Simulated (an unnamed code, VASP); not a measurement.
# VO2: VASP beside the unnamed code

Wanted: the spread between two codes on one cell, functional and k mesh. The cell comes out of the VASP series on this material, whose earlier steps may have relaxed, scaled or displaced it; both programs get it as it stands.

Method: plane waves, with VASP 6.6.1 beside it; zone-centre phonons at LDA, DFT+U, in the unnamed code.

## Step 1: Starting point

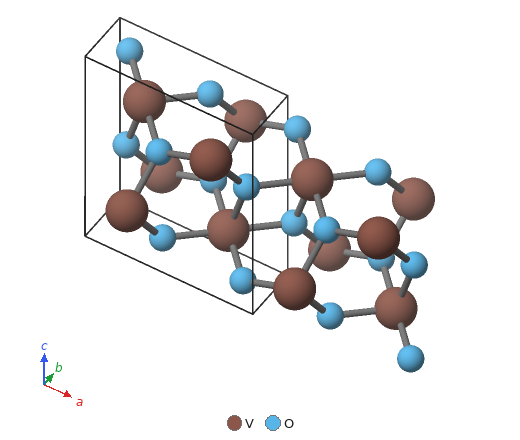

The cell as given, slightly off an axis (vanadium brown, oxygen blue). 2×1×1 cells are drawn. Some periodic images of atoms are drawn too.

## Step 2: unnamed code: zone-centre phonons, LDA, DFT+U

The unnamed code runs on its default PAW (the set named soft_2) files.

Second derivatives magnify differences that forces hide, and they need a tight electronic threshold.

File input.yaml:

```yaml
crystal:
  lattice:
    - [5.3424908931, 0.0, 0.148021749]
    - [0.0, 4.4350195388, 0.0]
    - [-2.1585484251, 0.0, 4.888773297]
  atoms:
    - { symbol: V, position: [0.2500551738, 0.9998796099, 0.249999873], spin: 1.051 }
    - { symbol: V, position: [0.7499448262, 0.4998796099, 0.250000127], spin: 1.051 }
    - { symbol: V, position: [0.7499448262, 0.0001203901, 0.750000127], spin: 1.051 }
    - { symbol: V, position: [0.2500551738, 0.5001203901, 0.749999873], spin: 1.051 }
    - { symbol: O, position: [0.0997190749, 0.7998236279, 0.8999944217], spin: -0.041 }
    - { symbol: O, position: [0.9002809251, 0.2998236279, 0.6000055783], spin: -0.041 }
    - { symbol: O, position: [0.9002809251, 0.2001763721, 0.1000055783], spin: -0.041 }
    - { symbol: O, position: [0.0997190749, 0.7001763721, 0.3999944217], spin: -0.041 }
    - { symbol: O, position: [0.4002057609, 0.2996336517, 0.0997437883], spin: -0.04 }
    - { symbol: O, position: [0.5997942391, 0.7996336517, 0.4002562117], spin: -0.04 }
    - { symbol: O, position: [0.5997942391, 0.7003663483, 0.9002562117], spin: -0.04 }
    - { symbol: O, position: [0.4002057609, 0.2003663483, 0.5997437883], spin: -0.04 }
hamiltonian:
  xc: lda
  pseudopotentials: { kind: paw }
  hubbard: { sites: [{ species: V, l: d, u_eff: 4.0 }] }
magnetization:
  spin_polarized: true
kpoints:
  mp_grid: { grid: [4, 5, 4] }
scf:
  occupations: { method: gaussian, width: 0.05 }
phonons:
  method: dfpt
  qpoints: [[0, 0, 0]]
```

On the command line:

```
$ dft run input.yaml --threads 4 --pin off --max-ram 9216MiB --backend cpu --events-out ev --progress --plain --runs-dir out
```

Numbers of over 12 decimals in the logs are rounded to 6 here.

The log of the run:

```text
V: projections on atomic orbitals take those of the free atom [Ne] 3s2 3p6 3d3 4s2, of charge +0.00 (hamiltonian.pseudopotentials.projection_atoms); the dataset's partial waves leave at most 5.8e-7 of an orbital's norm unspanned inside its sphere
O: projections on atomic orbitals take those of the free atom [He] 2s2 2p4, of charge +0.00 (hamiltonian.pseudopotentials.projection_atoms); the dataset's partial waves leave at most 1.9e-8 of an orbital's norm unspanned inside its sphere
Engine: dft, aarch64-unknown-linux-gnu
Pseudopotentials: kind: paw
Pseudopotential: V, paw, valence charge 13, recommended cutoff 420 eV (normal), V.paw
Pseudopotential: O, paw, valence charge 6, recommended cutoff 420 eV (normal), O.paw
Functional definition: SPW92
  exchange = slater_x
  correlation = pw_c
Crystal: 12 atoms, lattice volume = 117.252 Å³
Basis set: ecut = 420 eV, 2281 PW (Γ), exchange–correlation on 72×60×72 points (8 copies of the dense FFT grid, shifted against one another)
Bands: 65, of which v1, the nominal top of the filled ones, is band 50 counted from 1 (49 counted from 0)
Symmetry: 4 space group operations
Space group: P21/c (ITA 14), of the structure as read, at distance tolerance 4.9e-5 Å
Magnetic group: BNS 14.75 (UNI 82), of the structure as read, at distance tolerance 4.9e-5 Å
k-points: 30 of 80
Non-local potential: V, projectors of the file, l = 0: 3, l = 1: 2, l = 2: 3, l = 3: 1
Non-local potential: O, projectors of the file, l = 0: 2, l = 1: 2, l = 2: 1
PAW form: soft (Blöchl's): semilocal exchange-correlation on the pseudo side does not see the compensation charge
PAW frozen core: V, regenerated for the run's functional, and the local potential with it (the file was generated under x = pbe(κ = 0.804, μ = 0.219515), c = pbe(β = 0.066725))
PAW frozen core: O, regenerated for the run's functional, and the local potential with it (the file was generated under x = pbe(κ = 0.804, μ = 0.219515), c = pbe(β = 0.066725))
PAW one-centre angular grid: V, 590 points (default); XC on 64 Gauss nodes
PAW one-centre angular grid: O, 110 points (default); XC on 64 Gauss nodes
Initial density: superposition of atomic densities (chi_scale 0.1, normalization cell, long waves kept (reshape's long-wave potential 0.00 eV rms))
Starting moments: Σ|m| = 4.528 μB on 12 of 12 sites
Initial wavefunctions: pseudopotential atomic-orbital guess
Functional: x = slater, c = lda
SCF 1 converged in 51 iterations: F = -15876.910095 eV  dr2 = 6.49e-9
  greatest PAW one-centre occupation: 1.000 electrons in one spin orbital (limit 2), on the V atom at site 3 (counted from 0), in its partial waves of l = 0
Initial density: handed on by an earlier stage of this run
Starting moments: Σ|m| = 4.528 μB on 12 of 12 sites; this step starts from the density that it was given
Initial wavefunctions: those handed on with the density
SCF 2 converged in 20 iterations: F = -15878.242303 eV  dr2 = 3.35e-10
Symmetry: 2 space group operations
k-points: 30 of 80 (time reversal used)
Initial density: read from a saved state, or passed on in memory by an earlier SCF of this step, an earlier step, the calling program or the single point that the run made first
Initial wavefunctions: those read from a saved state, or passed on in memory by an earlier step or the calling program
k-points: 42 of 80 (irreducible under 1 space group operation, time reversal used)
Stability of the state it starts from, as read at its close in the collinear treatment: not read negative (a value of 1 − χ₀K of 0.090, by a stability probe under the symmetry group of the SCF that read it); nothing settles its magnetic order
iter 1 solved again at ethr=3.75e-8 eV; its pass at ethr=3.10e-3 eV (dr2=3.75e-5 eV) is discarded
SCF iter   1: F=—  HF=-15878.242301 eV  |F-HF|=—  |Δ(HF+E_count)|=         —  Δρ=6.19e-7 (↑6.19e-7 ↓4.48e-7)  dr2=8.67e-10  dr2_m=2.37e-11  M=4.000 μB ∫|m|=4.955 μB  β_m=0.30  ethr=3.75e-8  ⟨swp⟩=3.5  Hψ=33002  notcnv=0
eigensolver tolerance schedule: the retry pair's looser diagonalisation over-reported the residual by 43217.84 of it (diagonalisation noise at 1.09 of the residual, at the tolerance the schedule requests for it); recorded, not acted on — ethr = c·dr2/N_el stays at c = 1.0e-1
preconditioner: auto → Resta (q_TF=auto, 2.657 Å⁻¹)  ε∞=9.3  [insulator: Δε(μ)=0.924 eV  Ē_g=9.798 eV  σ=0.050 eV  W_gap=1.00  n_scr=34 (ndim 8)  ℏωp=28.3 eV  f_vac=0.002  D(μ)=0.00/eV (n_scr^D=0)  ε∞_Penn≈9.3]
spin=Collinear: Resta preconditioning applied to the charge; magnetization (m = ρ↑ − ρ↓) channel mixes plain (no charge-response kernel on spin).
SCF iter   2: F=—  HF=-15878.242303 eV  |F-HF|=—  |Δ(HF+E_count)|=   1.55e-6  Δρ=3.42e-7 (↑3.06e-7 ↓3.42e-7)  dr2=4.46e-10  dr2_m=1.25e-11  M=4.000 μB ∫|m|=4.955 μB  β_m=0.30  ethr=1.00e-12  ⟨swp⟩=3.8  Hψ=12991  notcnv=0
SCF iter   3: F=—  HF=-15878.242303 eV  |F-HF|=—  |Δ(HF+E_count)|=  4.73e-11  Δρ=1.76e-7 (↑1.76e-7 ↓1.42e-7)  dr2=7.21e-11  dr2_m=1.19e-11  M=4.000 μB ∫|m|=4.955 μB  β_m=0.42  ethr=1.00e-12  ⟨swp⟩=1.4  Hψ=5542  notcnv=0
SCF iter   4: F=—  HF=-15878.242303 eV  |F-HF|=—  |Δ(HF+E_count)|=  2.18e-11  Δρ=1.87e-7 (↑1.87e-7 ↓5.55e-8)  dr2=5.33e-11  dr2_m=7.49e-12  M=4.000 μB ∫|m|=4.955 μB  β_m=0.71  ethr=1.00e-12  ⟨swp⟩=1.0  Hψ=5460  notcnv=0
SCF iter   5: F=-15878.242303 eV  HF=-15878.242303 eV  |F-HF|=0.00e0  |Δ(HF+E_count)|=  2.55e-11  Δρ=6.25e-8 (↑6.25e-8 ↓2.61e-8)  dr2=3.01e-12  dr2_m=1.06e-12  M=4.000 μB ∫|m|=4.955 μB  ethr=1.00e-12  ⟨swp⟩=4.0  Hψ=20757  notcnv=0
SCF 3 converged in 5 iterations: F = -15878.242303 eV  dr2 = 3.01e-12
NSCF: frozen V_eff on 30 k-points
NSCF: frozen V_eff on 30 k-points
DFPT response loops at q = (0, 0, 0) (fractional): preconditioner auto → Resta (q_TF=auto, 2.657 Å⁻¹)  ε∞=8.1 (no band partly filled); β = 1.00, the filter's whole step (`scf.mixing.beta` (0.30) is not read by the response loops at its default; to damp them type it under 1.00, their step now; it binds the ground state too); Anderson in place of MSR1
SCF converged after 5 iterations
Magnetization: 4.0000 μB (52.0000 up, 48.0000 down)
Absolute magnetization: 4.9557 μB (∫|ρ↑−ρ↓|, with the PAW one-centre terms)
Spin contamination: 0.0621 ħ² per cell (⟨S²⟩ above its minimum at these occupations)
Per-site moments (μB) at R_I (Å): [(0.849040, 0.776367), (0.849040, 0.776367), (0.849040, 0.776367), (0.849040, 0.776367), (-0.052536, 0.776367), (-0.052536, 0.776367), (-0.052536, 0.776367), (-0.052536, 0.776367), (-0.052442, 0.776531), (-0.052442, 0.776531), (-0.052442, 0.776531), (-0.052442, 0.776531)]
Free energy (F): -15878.242303 eV
Harris-Foulkes:  -15878.242303 eV  (|F-HF|=0.00e0)
Internal energy: -15878.242303 eV  (E = F + TS)
E sigma→0 (E₀):  -15878.242303 eV
Fermi energy:    10.270159 eV
--- Per-component energies (eV) ---
  E_band       = -900.132569
  E_kinetic    = 2729.781815
  E_local      = -6997.286835  (includes V_loc(G=0)·N_el)
  E_nonlocal   = 213.824760
  E_hartree    = 2808.412971
  E_xc         = -1095.576615
  E_vxc        = -1403.115973  (∫ρ·V_xc dr)
  E_hubbard    = 12.593600  (on-site DFT+U / exact-exchange correction)
  E_vhub       = 0.226093  (the Hubbard potential's part of the band-sum identity)
  E_paw        = -5407.247140  (= ΣΔE_a)
  E_vpaw       = -1060.409751  (= ΣTr[D̂ρ^β])
  E_aug_tail   = 0.021350  (compensation charges beyond the density's cutoff)
  E_ewald      = -8144.926179
  E_core_change = 2.159971  (= ΣΔE_core)
  E_smearing   = -0.000000  (= −TS)
  E_closure    = 0.000000  (closes the sum)
  Σ components = -15878.242303   (vs F -15878.242303, Δ=0.00e0)
--- Band table (eV; the first three rows and the last of 84) ---
  k-point 0 ↑: bands = [... 46 lower, 8.8463, 8.8631, 8.8633, 9.2535, 9.2543, 9.8090, 10.7330, 10.7333, ... 11 higher]
  k-point 1 ↑: bands = [... 46 lower, 8.6929, 9.1584, 9.1643, 9.3110, 9.3541, 9.5728, 10.8674, 10.9961, ... 11 higher]
  k-point 2 ↑: bands = [... 46 lower, 9.0764, 9.0764, 9.3594, 9.3594, 9.6248, 9.6248, 10.9945, 10.9945, ... 11 higher]
  k-point 41 ↓: bands = [... 46 lower, 8.3951, 8.6821, 11.7659, 12.0774, 12.1155, 12.2610, 12.7509, 12.9915, ... 11 higher]
Occupation matrices written to <dir>
--- Phonons (Γ-DFPT): 9 representative perturbations + reference (Σ response iterations 73) ---
  ASR residual: 3.609e-5 → 0.000e0 eV/Å²; symmetrization residual: 2.547e-6 eV/Å²
  ASR residual per site (eV/Å²): 1.12e-5 1.12e-5 1.12e-5 1.12e-5 3.61e-5 3.61e-5 3.61e-5 3.61e-5 9.54e-6 9.54e-6 9.54e-6 9.54e-6
  Γ frequencies (cm⁻¹): 0.00 0.00 0.00 86.05 86.80 89.87 90.17 156.50 164.76 216.64 216.64 245.49 245.77 264.56 307.49 307.54 402.39 402.87 404.57 404.70 424.61 457.26 457.28 467.32 467.58 480.93 480.98 491.54 497.25 497.30 526.18 553.94 553.96 651.91 652.39 796.48
  non-analytic LO–TO correction: not included (Born effective charges unavailable; polar crystals: no LO–TO splitting at Γ)
--- Phonons (arbitrary-q DFPT): 1 explicit q-point ---
  q = [0, 0, 0] (of the zone-centre solve; hermiticity 2.79e-7, symmetrization 1.15e-13): -0.00 -0.00 -0.00 86.05 86.80 89.87 90.17 156.50 164.76 216.64 216.64 245.49 245.77 264.56 307.49 307.54 402.39 402.87 404.57 404.70 424.61 457.26 457.28 467.32 467.58 480.93 480.98 491.54 497.25 497.30 526.18 553.94 553.96 651.91 652.39 796.48
  sum rule: each row above includes the acoustic sum rule's correction from the zone centre's row sums; it moved no ω² by more than (0.85 cm⁻¹)²
```

It took 6.8 min on 4 threads of Arm Neoverse V2, shared host; peak memory 5.1 GiB.

In the SCF lines HF is the Harris–Foulkes energy and dr2 the Hartree energy of the density residual, in eV; the loop may stop once dr2 is under the threshold and the program's other checks hold. Hψ counts applications of the Hamiltonian.

## Step 3: VASP: zone-centre phonons, LDA, DFT+U

The same cell, functional (in two slightly different forms), mesh and smearing now go to VASP, with its own data sets and cutoff.

Lines of VASP's logs that name or quote its potential files are left out.

File INCAR:

```
SYSTEM = VO2
PREC = Accurate
ENCUT = 520
EDIFF = 1E-08
NELM = 100
ISMEAR = 0
SIGMA = 0.05
LREAL = .FALSE.
ALGO = Normal
GGA = CA
NBANDS = 68
ISPIN = 2
MAGMOM = 1.051 1.051 1.051 1.051 -0.041 -0.041 -0.041 -0.041 -0.04 -0.04 -0.04 -0.04
LDAU = .TRUE.
LDAUTYPE = 2
LDAUL = 2 -1
LDAUU = 4 0
LDAUJ = 0 0
LDAUPRINT = 1
LASPH = .TRUE.
LMAXMIX = 4
LORBIT = 11
LWAVE = .FALSE.
LCHARG = .FALSE.
KPAR = 8
IBRION = 6
NFREE = 2
POTIM = 0.015
ISIF = 2
NSW = 1
```

File POSCAR:

```
VO2
1.0
    5.3424908931      0.0000000000      0.1480217490
    0.0000000000      4.4350195388      0.0000000000
   -2.1585484251      0.0000000000      4.8887732970
V O
4 8
Direct
    0.2500551738      0.9998796099      0.2499998730
    0.7499448262      0.4998796099      0.2500001270
    0.7499448262      0.0001203901      0.7500001270
    0.2500551738      0.5001203901      0.7499998730
    0.0997190749      0.7998236279      0.8999944217
    0.9002809251      0.2998236279      0.6000055783
    0.9002809251      0.2001763721      0.1000055783
    0.0997190749      0.7001763721      0.3999944217
    0.4002057609      0.2996336517      0.0997437883
    0.5997942391      0.7996336517      0.4002562117
    0.5997942391      0.7003663483      0.9002562117
    0.4002057609      0.2003663483      0.5997437883
```

File KPOINTS:

```
Automatic mesh
0
Gamma
4 5 4
0 0 0
```

The projector-augmented-wave data sets are V_sv and O (LDA family, release 64).

On the command line:

```
$ mpirun -np 8 vasp_std
```

The log of the run:

```text
[banner, memory and clock lines left out]
running    8 mpi-ranks, on    1 nodes
 distrk:  each k-point on    1 cores,    8 groups
 distr:  one band on    1 cores,    1 groups

 POSCAR found type information on POSCAR V O
 POSCAR found :  2 types and      12 ions
|                                                                             |
|           W    W    AA    RRRRR   N    N  II  N    N   GGGG   !!!           |
|           W    W   A  A   R    R  NN   N  II  NN   N  G    G  !!!           |
|           W    W  A    A  R    R  N N  N  II  N N  N  G       !!!           |
|           W WW W  AAAAAA  RRRRR   N  N N  II  N  N N  G  GGG   !            |
|           WW  WW  A    A  R   R   N   NN  II  N   NN  G    G                |
|           W    W  A    A  R    R  N    N  II  N    N   GGGG   !!!           |
|                                                                             |
|     For optimal performance we recommend to set                             |
|       NCORE = 2 up to number-of-cores-per-socket                            |
|     NCORE specifies how many cores store one orbital (NPAR=cpu/NCORE).      |
|     This setting can greatly improve the performance of VASP for DFT.       |
|     The default, NCORE=1 might be grossly inefficient on modern             |
|     multi-core architectures or massively parallel machines. Do your        |
|     Unfortunately you need to use the default for GW and RPA                |
|     calculations (for HF NCORE is supported but not extensively tested      |
|     yet).                                                                   |
|                                                                             |

 LDA part: xc-table for (Slater(with rela. corr.)+CA(PZ))
 , standard interpolation
 POSCAR, INCAR and KPOINTS ok, starting setup
 FFT: planning ... GRIDC
 FFT: planning ... GRID_SOFT
 FFT: planning ... GRID
 WAVECAR not read
 entering main loop
       N       E                     dE             d eps       ncg     rms          rms(c)
DAV:   1     0.144322819167E+04    0.14432E+04   -0.56083E+04  8192   0.162E+03
DAV:   2     0.148637891965E+02   -0.14284E+04   -0.13364E+04  8560   0.523E+02
DAV:   3    -0.130915849522E+03   -0.14578E+03   -0.14254E+03  8928   0.176E+02
DAV:   4    -0.134460995260E+03   -0.35451E+01   -0.35136E+01  9844   0.272E+01
DAV:   5    -0.134510518656E+03   -0.49523E-01   -0.49456E-01  9480   0.335E+00    0.670E+01
DAV:   6    -0.104637216800E+03    0.29873E+02   -0.16668E+02 10480   0.838E+01    0.307E+01
DAV:   7    -0.102799432157E+03    0.18378E+01   -0.62946E+01  9420   0.603E+01    0.297E+01
DAV:   8    -0.101199082533E+03    0.16003E+01   -0.54309E+00  8944   0.151E+01    0.130E+01
DAV:   9    -0.100670965179E+03    0.52812E+00   -0.15818E+00  9960   0.104E+01    0.305E+00
DAV:  10    -0.100756012822E+03   -0.85048E-01   -0.29172E-01  8352   0.329E+00    0.256E+00
DAV:  11    -0.100776302168E+03   -0.20289E-01   -0.37555E-02  8904   0.134E+00    0.688E-01
DAV:  12    -0.100775199904E+03    0.11023E-02   -0.14834E-02  8896   0.774E-01    0.257E-01
DAV:  13    -0.100774945856E+03    0.25405E-03   -0.76874E-04  8448   0.183E-01    0.154E-01
DAV:  14    -0.100775004622E+03   -0.58766E-04   -0.48042E-04  8280   0.110E-01    0.496E-02
DAV:  15    -0.100775022580E+03   -0.17957E-04   -0.52330E-05  8672   0.407E-02    0.275E-02
DAV:  16    -0.100775026098E+03   -0.35184E-05   -0.14433E-05  8236   0.257E-02    0.139E-02
DAV:  17    -0.100775030427E+03   -0.43291E-05   -0.98966E-06  9280   0.133E-02    0.964E-03
DAV:  18    -0.100775033838E+03   -0.34106E-05   -0.97484E-06  9052   0.110E-02    0.725E-03
DAV:  19    -0.100775038129E+03   -0.42916E-05   -0.32319E-05  9420   0.196E-02    0.721E-03
DAV:  20    -0.100775040234E+03   -0.21045E-05   -0.17745E-05  9620   0.150E-02    0.467E-03
DAV:  21    -0.100775040807E+03   -0.57280E-06   -0.82832E-06  9788   0.920E-03    0.334E-03
DAV:  22    -0.100775040968E+03   -0.16114E-06   -0.40225E-06  9484   0.633E-03    0.125E-03
DAV:  23    -0.100775040993E+03   -0.25415E-07   -0.30601E-07  7628   0.182E-03    0.949E-04
DAV:  24    -0.100775040995E+03   -0.14588E-08   -0.43528E-08  5256   0.106E-03
   1 F= -.10077504E+03 E0= -.10077504E+03  d E =-.225238E-22  mag=     4.0000
[...]
15 F= -.10077363E+03 E0= -.10077363E+03  d E =-.385199E-22  mag=     4.0000
[...]
16 F= -.10077360E+03 E0= -.10077360E+03  d E =-.111670E-21  mag=     4.0000
[...]
17 F= -.10077350E+03 E0= -.10077350E+03  d E =-.450359E-22  mag=     4.0000
[...]
18 F= -.10077357E+03 E0= -.10077357E+03  d E =-.363008E-22  mag=     4.0000
 Finite differences progress:
  Degree of freedom:   9/  9
  Displacement:        1/  2
  Total:              17/ 18
 bond charge predicted
       N       E                     dE             d eps       ncg     rms          rms(c)
DAV:   1    -0.100771976976E+03    0.15969E-02   -0.42721E+00 11424   0.735E+00    0.443E-01
DAV:   2    -0.100774279318E+03   -0.23023E-02   -0.40017E-02 12140   0.120E+00    0.511E-01
DAV:   3    -0.100773797987E+03    0.48133E-03   -0.16341E-03 12196   0.366E-01    0.274E-01
DAV:   4    -0.100773517033E+03    0.28095E-03   -0.13165E-03 12040   0.180E-01    0.783E-02
DAV:   5    -0.100773534212E+03   -0.17179E-04   -0.18979E-04 11940   0.729E-02    0.317E-02
DAV:   6    -0.100773532275E+03    0.19377E-05   -0.16411E-05 12716   0.230E-02    0.217E-02
DAV:   7    -0.100773536025E+03   -0.37507E-05   -0.24342E-05 13132   0.220E-02    0.117E-02
DAV:   8    -0.100773539559E+03   -0.35334E-05   -0.11385E-05 13520   0.130E-02    0.870E-03
DAV:   9    -0.100773541283E+03   -0.17246E-05   -0.33885E-06 13488   0.616E-03    0.776E-03
DAV:  10    -0.100773545581E+03   -0.42979E-05   -0.25077E-05 13176   0.148E-02    0.626E-03
DAV:  11    -0.100773551173E+03   -0.55916E-05   -0.11627E-04 13132   0.315E-02    0.416E-03
DAV:  12    -0.100773552563E+03   -0.13900E-05   -0.23042E-05 13724   0.138E-02    0.282E-03
DAV:  13    -0.100773552939E+03   -0.37628E-06   -0.45341E-06 13872   0.551E-03    0.187E-03
DAV:  14    -0.100773553073E+03   -0.13342E-06   -0.11892E-06 12060   0.303E-03    0.116E-03
DAV:  15    -0.100773553142E+03   -0.69123E-07   -0.10078E-06 12008   0.273E-03    0.810E-04
DAV:  16    -0.100773553175E+03   -0.33629E-07   -0.43646E-07 10620   0.180E-03    0.650E-04
DAV:  17    -0.100773553198E+03   -0.22745E-07   -0.12107E-07  8564   0.116E-03    0.468E-04
DAV:  18    -0.100773553212E+03   -0.13875E-07   -0.85963E-08  6928   0.964E-04    0.368E-04
DAV:  19    -0.100773553220E+03   -0.82855E-08   -0.79089E-08  6680   0.864E-04
  19 F= -.10077355E+03 E0= -.10077355E+03  d E =-.740644E-22  mag=     4.0000
 Finite differences progress:
  Degree of freedom:   9/  9
  Displacement:        2/  2
  Total:              18/ 18
```

(Continued in part 2 of 2.)

[Lines on the potential files, build, host, timing and source positions are cut from VASP's logs without a mark.]

[Logs are printed without paths, hosts, clocks, repeated set-up lines and the standing remarks that a program may print on its own settings, such as how far it seeks lower states.]

[Hosts, paths, dates, database ids (printed as entryN), source tags and the programs' standing remarks are cut or masked in the printed files.]
